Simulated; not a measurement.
# The vacancy V_Ga in Ga2O3 (R-3c) at charge 0, part 2 of 2

Wanted: the geometry of V_Ga at charge 0 in Ga2O3 (R-3c), and the states that it brings. We take a cell of 80 host atoms with 1 Ga taken out.

Plane-wave PAW DFT, PBEsol; relaxation and single points of a defect supercell.

So far: The structure; Relaxation, PBEsol.

### Step 2. Relaxation, PBEsol (continued)

Level of this step: plane-wave PAW DFT, PBEsol; relaxation of all atoms of a defect supercell; PAW set soft_1.

Step by step:

```tsv
step	energy less that of the first step (eV)	largest force component (eV/Å)
1	0.0000	1.7868
2	-1.4307	1.1991
3	-2.1326	0.3048
4	-2.1182	0.3455
5	-2.1865	0.0780
6	-2.1896	0.0330
7	-2.1905	0.0129
```

Relaxation step 4 was tried and not accepted.

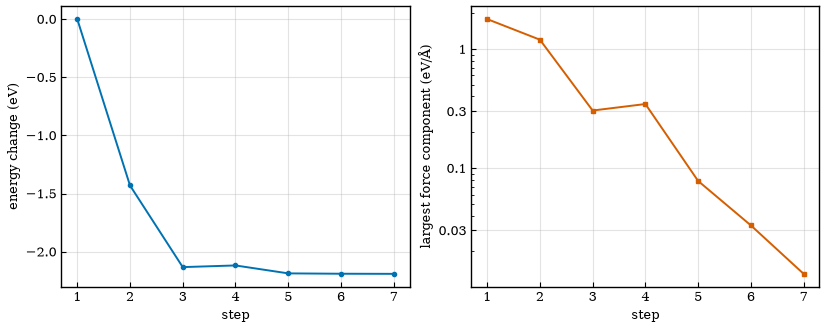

Energy and largest force along the relaxation.

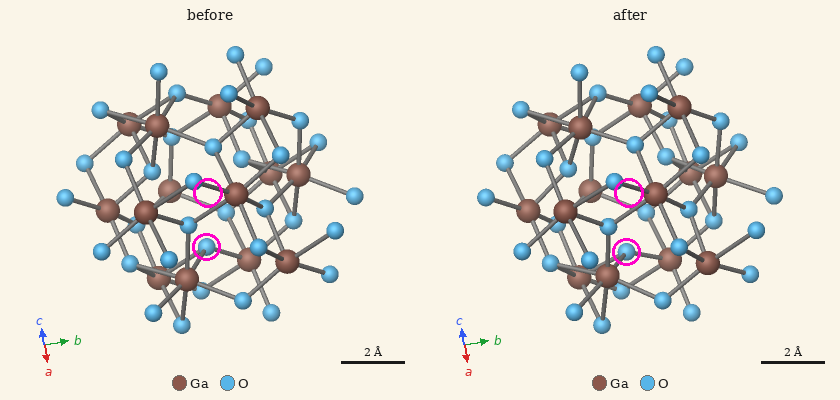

Before and after: the atoms that start within 5 Å of the centre. O66, which moves most, is ringed if it is among them. A ring with no atom in it marks the empty centre.

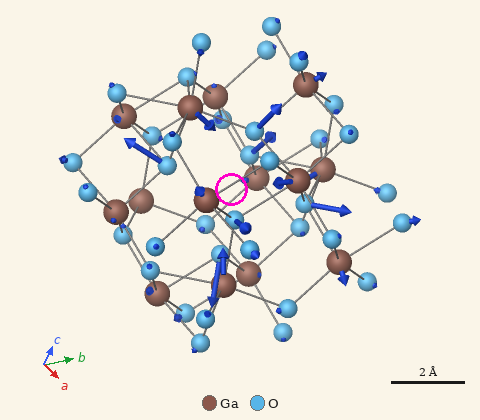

Displacements in the relaxation from the typed sites near the centre, exaggerated, the mean shift taken out; the longest in the cell stands for 0.17 Å. A ring marks the centre wherever it is empty.

The atoms that moved most (Å, from the sites as typed, ahead of the random displacement, the mean shift of all atoms taken out):

```tsv
atom	dx	dy	dz	length
O66	0.115	0.118	-0.042	0.170
O35	-0.159	0.037	-0.041	0.168
O57	0.047	-0.156	-0.042	0.168
O68	-0.030	0.075	0.138	0.160
O60	0.078	-0.007	0.137	0.158
O39	-0.050	-0.054	0.130	0.150
Ga11	-0.028	0.105	-0.004	0.109
Ga73	-0.001	0.001	-0.107	0.107
```

The largest force component ends at 0.0129 eV/Å, within the tolerance of 0.02 eV/Å. The energy fell by 2.19 eV, counted from the randomly displaced start.

The atoms nearest to the centre after the run:

```tsv
atom	distance (Å)
O35	2.092
O57	2.093
O66	2.099
O39	2.218
O60	2.231
O68	2.232
Ga73	2.738
Ga11	2.844
Ga21	2.849
Ga41	2.858
```

### Step 3. Levels and charges at this geometry

Defect states can disperse in a cell of this size, so the energy is taken again at a 2×2×2 shifted mesh, on the relaxed structure. This run also reports how far each state near the gap is spread, and the spin density at the nuclei.

The sampling is now a 2×2×2 shifted mesh.

File q0_M3.point/input.yaml:

```yaml
crystal:
  checkpoint: "../q0_M3.relax.run"
  host: checkpoint
basis:
  ecutwfc: 420
  xc_grid: 2
hamiltonian:
  xc: pbesol
  pseudopotentials: { kind: paw, paw: { folder: soft_1 }, xc_functional: pbe }
kpoints:
  mp_grid: { grid: [2, 2, 2], shift: [0.5, 0.5, 0.5] }
magnetization:
  spin_polarized: true
  initial_magnetization: 3
  spin_locking: { lock_magnetization: hard }
scf:
  occupations: { method: fermi_dirac, width: 0.01 }
  max_iter: 60
output:
  forces: true
  eigenvalues: true
  charged_corrections:
    epsilon: [4.48, 4.48, 4.34]
    static_epsilon: [13.08, 13.08, 18.82]
    defect_position: [0.572138, 0.572138, 0.572138]
  eigenstates: { localisation: true }
  populations: true
  efg: {}
checkpoint:
  read: "../q0_M3.relax.run"
  write: "../q0_M3.point.run"
  compress: false
  write_wavefunctions: false
  write_every: 100000
```

Launch:

```bash
$ dft run input.yaml --threads 8 --pin off --max-ram 15073MiB --backend cpu --events-out ev --progress --plain --runs-dir out
```

Numbers of over 12 decimals in the logs are rounded to 6 here.

The program printed:

```text
[...]
crystal.checkpoint: the structure is that of <dir>, a `relax` run, at its step 7: its result, under pbesol at a charge of 0 e; 79 atoms read, 0 with a starting moment; crystal.structure_sha256 for this input is
[...]
Crystal: 79 atoms, lattice volume = 776.784 Å³
Basis set: ecut = 420 eV, 15215 PW (Γ), exchange–correlation on 144×144×144 points (8 copies of the dense FFT grid, shifted against one another)
Bands: 426, of which v1, the nominal top of the filled ones, is band 346 counted from 1 (345 counted from 0)
Symmetry: 1 space group operations
[...]
k-points: 4 of 8 (time reversal used)
[...]
Stability of the state it starts from, as read at its close in the collinear treatment: not read negative (Ritz values of 1 − χ₀K, real part plus size of imaginary part, from 0.99 to 1.2, by its mixing steps under no symmetry); [...]
Starting moments: Σ|m| = 3 μB on 79 of 79 sites; this step starts from the density that it was given
[...]
iter 1 solved again at ethr=1.01e-5 eV; its pass at ethr=3.10e-3 eV (dr2=7.00e-2 eV) is discarded
SCF iter   1: F=—  HF=-142981.594717 eV  |F-HF|=—  |Δ(HF+E_count)|=         —  Δρ=2.91e-3 (↑4.75e-4 ↓2.91e-3)  dr2=6.90e-2  dr2_m=1.48e-2  M=3.000 μB ∫|m|=3.291 μB  β_m=0.30  ethr=1.01e-5  ⟨swp⟩=6.1  Hψ=19615  notcnv=0
[...]
spin=Collinear: Kerker preconditioning applied to the charge; magnetization (m = ρ↑ − ρ↓) channel mixes plain (no charge-response kernel on spin).
SCF iter   2: F=—  HF=-142981.592173 eV  |F-HF|=—  |Δ(HF+E_count)|=   2.54e-3  Δρ=1.96e-3 (↑4.36e-4 ↓1.96e-3)  dr2=2.79e-2  dr2_m=6.71e-3  M=3.000 μB ∫|m|=3.290 μB  β_m=0.34  ethr=9.98e-6  ⟨swp⟩=2.0  Hψ=4071  notcnv=0
[...]
SCF iter  22: F=-142981.590150 eV  HF=-142981.590150 eV  |F-HF|=6.29e-9  |Δ(HF+E_count)|=  5.24e-10  Δρ=7.15e-7 (↑2.09e-7 ↓7.15e-7)  dr2=8.26e-9  dr2_m=9.06e-10  M=3.000 μB ∫|m|=3.289 μB  ethr=4.24e-12  ⟨swp⟩=2.0  Hψ=6170  notcnv=0
SCF 1 converged in 22 iterations: F = -142981.590150 eV  dr2 = 8.26e-9
[...]
SCF converged after 22 iterations
[...]
Magnetization: 3.0000 μB (347.0000 up, 344.0000 down)
Absolute magnetization: 3.2845 μB (∫|ρ↑−ρ↓|, with the PAW one-centre terms)
[...]
Per-site moments (μB) at R_I (Å): [(6.156996746250962e-5, 0.795785), (0.00017258, 0.796408), (2.8826897634561287e-5, 0.792254), [... 76 left out ...]
Free energy (F): -142981.590150 eV
[...]
Internal energy: -142981.581008 eV  (E = F + TS)
E sigma→0 (E₀):  -142981.585579 eV
Entropy (-TS):   -0.009141 eV (-0.116 meV/atom)
Fermi energy:    8.706911 (↑ 10.158379, ↓ 8.706911) eV
[...]
--- Forces (eV/Å), atoms counted from 1 ---
  atom   1  Ga     0.00325324    -0.01285066    -0.01889956
  atom   2  Ga     0.00249171    -0.01065300    -0.03634707
  [... 8 atoms left out ...]
  atom  11  Ga     0.02398651    -0.01602393     0.01749887
  [... 9 atoms left out ...]
  atom  21  Ga    -0.00941636    -0.00275836     0.02967165
  [... 13 atoms left out ...]
  atom  35  O     -0.05054903     0.01629246     0.04929470
  [... 3 atoms left out ...]
  atom  39  O     -0.02307755    -0.00837478    -0.07286031
  [... 1 atom left out ...]
  atom  41  Ga     0.00115082     0.00353979     0.01299155
  [... 15 atoms left out ...]
  atom  57  O      0.01411961    -0.05776375     0.04699463
  [... 2 atoms left out ...]
  atom  60  O      0.01377220    -0.03612592    -0.07778088
  [... 5 atoms left out ...]
  atom  66  O      0.02344535     0.04393884     0.05515169
  [... 1 atom left out ...]
  atom  68  O      0.01197033     0.02029226    -0.08523862
  [... 4 atoms left out ...]
  atom  73  Ga     0.00389710     0.00110386    -0.17253641
  [... 6 atoms left out ...]
  max |Σ_I F_I| component: 2.15e-5 eV/Å
--- PAW observables at the nuclei: V_zz in 10²¹ V/m², potentials from the cell's mean, atoms counted from 1 ---
  [... 20 lines on atoms farther from the defect left out ...]
  atom  11  Ga V_zz =    +1.823532   η = 0.8152   by run symmetry: allowed
            electrostatic potential = -4134.318632 V   contact ρ = 191119.943552 e/Å³   contact ρ_s (e/Å³): all electrons -0.475173, valence -0.466913
  [... 18 lines on atoms farther from the defect left out ...]
  atom  21  Ga V_zz =    +1.786620   η = 0.8271   by run symmetry: allowed
[...]
atom  35  O  V_zz =    -5.979793   η = 0.8484   by run symmetry: allowed
[...]
atom  39  O  V_zz =    +3.387617   η = 0.7189   by run symmetry: allowed
[...]
atom  41  Ga V_zz =    +1.757441   η = 0.8121   by run symmetry: allowed
[...]
atom  57  O  V_zz =    -5.920089   η = 0.8540   by run symmetry: allowed
[...]
atom  60  O  V_zz =    +3.261666   η = 0.7448   by run symmetry: allowed
[...]
atom  66  O  V_zz =    -5.863246   η = 0.8470   by run symmetry: allowed
[...]
atom  68  O  V_zz =    +3.237100   η = 0.7137   by run symmetry: allowed
[...]
atom  73  Ga V_zz =    +1.335324   η = 0.0087   by run symmetry: allowed
[...]
--- Band table (eV; the first three rows and the last of 8) ---
[...]
[... further k-points left out ...]
--- Löwdin populations: 79 sites ---
  site symbol       q [e]    m [muB]
     0     Ga     11.9722    -0.0022
     1     Ga     11.9780    -0.0014
  [... 8 atoms left out ...]
    10     Ga     11.9665    -0.0150
  [... 9 atoms left out ...]
    20     Ga     11.9661    -0.0152
  [... 13 atoms left out ...]
    34      O      6.5068     0.4337
  [... 3 atoms left out ...]
    38      O      6.5727     0.2428
  [... 1 atom left out ...]
    40     Ga     11.9664    -0.0152
  [... 15 atoms left out ...]
    56      O      6.5066     0.4348
  [... 2 atoms left out ...]
    59      O      6.5675     0.2561
  [... 5 atoms left out ...]
    65      O      6.5076     0.4321
  [... 1 atom left out ...]
    67      O      6.5670     0.2569
  [... 4 atoms left out ...]
    72     Ga     11.9717    -0.0133
  [... 6 atoms left out ...]
  spilling = 0.002505 (of n_electrons = 691.000000)
```

It took 4.7 min on 8 threads of Arm Neoverse V1, shared host; peak memory 10 GiB; 34 min of CPU time.

In the SCF lines HF is the Harris–Foulkes energy and dr2 the Hartree energy of the density residual, in eV; the loop may stop once dr2 is under the threshold and the program's other checks hold. Hψ counts applications of the Hamiltonian.

Under PBEsol at a 2×2×2 shifted mesh the largest force component on this structure is 0.17 eV/Å, so it isn't at rest in these settings.

From eigenstates.tsv, first k-point; energies on the run's zero. The participation number counts the atoms that a state is spread over, of 79; bands count from 0.

```tsv
spin	band	energy (eV)	occupation	participation	largest share on	share
down	339	8.414	1.00	39.9	O59	0.05
down	340	8.443	1.00	38.5	O76	0.05
down	341	8.462	1.00	27.6	O57	0.09
down	342	8.650	1.00	17.2	O68	0.12
down	343	8.693	0.80	11.7	O39	0.19
down	344	8.710	0.42	8.9	O68	0.22
down	345	8.911	0.00	7.8	O35	0.20
down	346	8.936	0.00	10.1	O57	0.17
down	347	11.888	0.00	78.1	Ga3	0.02
down	348	13.686	0.00	78.1	Ga2	0.02
down	349	14.774	0.00	65.9	Ga24	0.03
up	341	8.334	1.00	38.7	O15	0.06
up	342	8.357	1.00	40.8	O10	0.04
up	343	8.367	1.00	39.2	O60	0.05
up	344	8.391	1.00	39.7	O68	0.06
up	345	8.392	1.00	31.8	O60	0.09
up	346	8.398	1.00	22.4	O39	0.15
up	347	11.847	0.00	78.0	Ga3	0.02
up	348	13.644	0.00	78.2	Ga2	0.02
up	349	14.740	0.00	66.3	Ga24	0.03
up	350	14.759	0.00	67.2	Ga44	0.03
up	351	14.767	0.00	46.5	Ga3	0.07
```

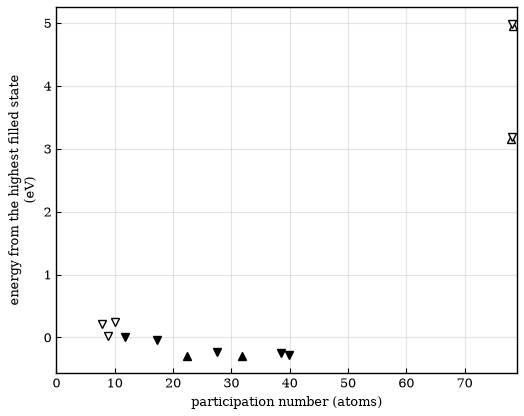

States next to the filling edge at the first k-point: energy against spread. Filled marks are occupied, open marks empty; triangles up and down are the spins.

Valence electrons by atom (Löwdin), nearest atoms first, with the excess over far atoms of the same element, which can also hold differences between inequivalent host sites (the log counts sites from 0):

```tsv
atom	distance from the centre (Å)	electrons	excess
O35	2.09	6.507	-0.133
O57	2.09	6.507	-0.133
O66	2.10	6.508	-0.132
O39	2.22	6.573	-0.067
O60	2.23	6.568	-0.072
O68	2.23	6.567	-0.073
Ga73	2.74	11.972	-0.007
Ga11	2.84	11.967	-0.012
```

The largest moments in the atoms' spheres: O57 0.36, O35 0.36, O66 0.36, O68 0.21, O60 0.21, O39 0.20 μB.

Isotropic hyperfine couplings from the contact spin densities (Fermi contact term with core polarisation, no dipolar part), the largest:

```tsv
atom	isotope	distance from the centre (Å)	contact spin density (e/Å³)	A (MHz)
Ga4	69Ga	6.01	-0.693	-36.8
Ga21	69Ga	2.85	-0.485	-25.8
Ga41	69Ga	2.86	-0.481	-25.6
Ga11	69Ga	2.84	-0.475	-25.3
Ga22	69Ga	3.66	-0.444	-23.6
Ga12	69Ga	3.67	-0.442	-23.5
Ga42	69Ga	3.67	-0.442	-23.5
Ga73	69Ga	2.74	-0.407	-21.6
Ga54	69Ga	3.33	-0.378	-20.1
Ga34	69Ga	3.32	-0.375	-20.0
```

From the caveats of place-levels on the PBEsol run of this state at a 2×2×2 shifted mesh, each cut to its opening words:

- charge 0 (3 μB): its displacements don't fall off away from the defect: farther atoms stand 0.02 Å off the host's places

### Step 4. What came out

* charge: 0
* total moment: 3.00 μB, locked in the input
* energy gained in the first finished relaxation of this state as set up: 2.19 eV, from the randomly displaced start
* largest displacement from the ideal sites: 0.17 Å
* atoms nearest to the centre: O 2.09, O 2.09, O 2.10, O 2.22, O 2.23, O 2.23 Å
* states at the filling edge: filled in part
* largest moment in an atom's sphere: 0.36 μB on O57; 2 others come within a tenth of that

What this shows: At charge 0 the cell relaxes by 2.19 eV from its start (a figure that depends in part on that start) in its first finished relaxation; after the last one (PBEsol) atoms stand up to 0.17 Å from the ideal sites. place-levels (PBEsol) holds charge 0 at 3 μB (lowest) and 1 μB (0.11 eV over the lowest), and puts (+1/0) at -0.07 eV and (0/−1) at 0.32 eV above the valence top, with a gap of 2.70 eV. The energy fell by 2.190 eV from the randomly displaced start; against the sites as typed, O66 ends farthest off, by 0.17 Å, once the mean shift is taken out. Under PBEsol at a 2×2×2 shifted mesh, some levels at the filling edge are filled in part, under a smearing of 0.01 eV. Limits: PBEsol makes the gap too small and tends to spread out bound carriers; force components of up to 0.17 eV/Å remain in a run at the final settings.

[Logs are printed without paths, hosts, clocks, repeated set-up lines and the standing remarks that a program may print on its own settings, such as how far it seeks lower states.]

[Hosts, paths, dates, database ids (printed as entryN), source tags and the programs' standing remarks are cut or masked in the printed files.]

[A defect's name tells the site on which it was built; relaxed atoms can leave that site.]

[For some hosts the program warned that the k-mesh of the response run may be too coarse for force constants and the static dielectric constant; such warnings are not shown here.]
